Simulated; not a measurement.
# KHg₂: crystal structure

KHg₂ (space group Imma, No. 74), with a = 5.356 Å, b = 8.171 Å and c = 9.388 Å. This is the relaxed structure, by PBE.

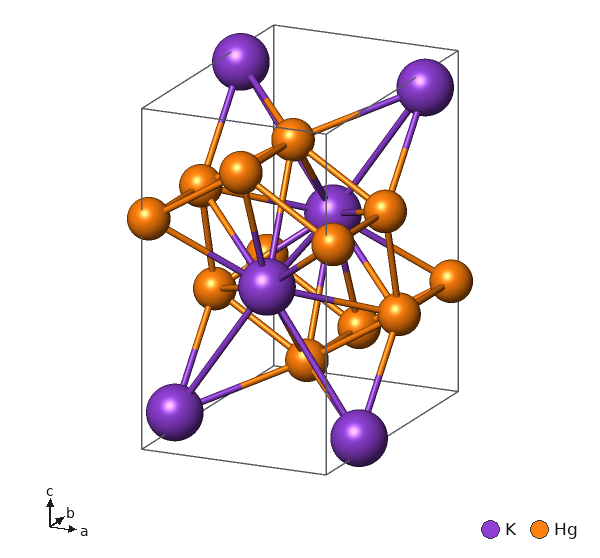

An atom on a face belongs half to this cell, one on an edge a quarter and one at a corner an eighth, since the neighbouring cells share it. That gives:

| element | place | drawn | share of each | atoms |
| --- | --- | --- | --- | --- |
| K | on a face | 4 | 1/2 | 2 |
| K | inside | 2 | 1 | 2 |
| Hg | on a face | 8 | 1/2 | 4 |
| Hg | inside | 4 | 1 | 4 |

So the cell holds 4 K and 8 Hg, which is four formula units of KHg₂.

Its volume is 410.80 Å³ and the atoms in it weigh 1761.13 u, so the density is 1761.13 × 1.6605 / 410.80 = 7.12 g/cm³.

The structure is taken as given: this run doesn't tell whether it is the form that the compound takes at room conditions.

Measured cost: 6.1 min on 1 thread of Arm Neoverse V2, shared host (cell relaxation, PBE, KHg2, 6 atoms, k-mesh 9×9×9, cutoff 420 eV).
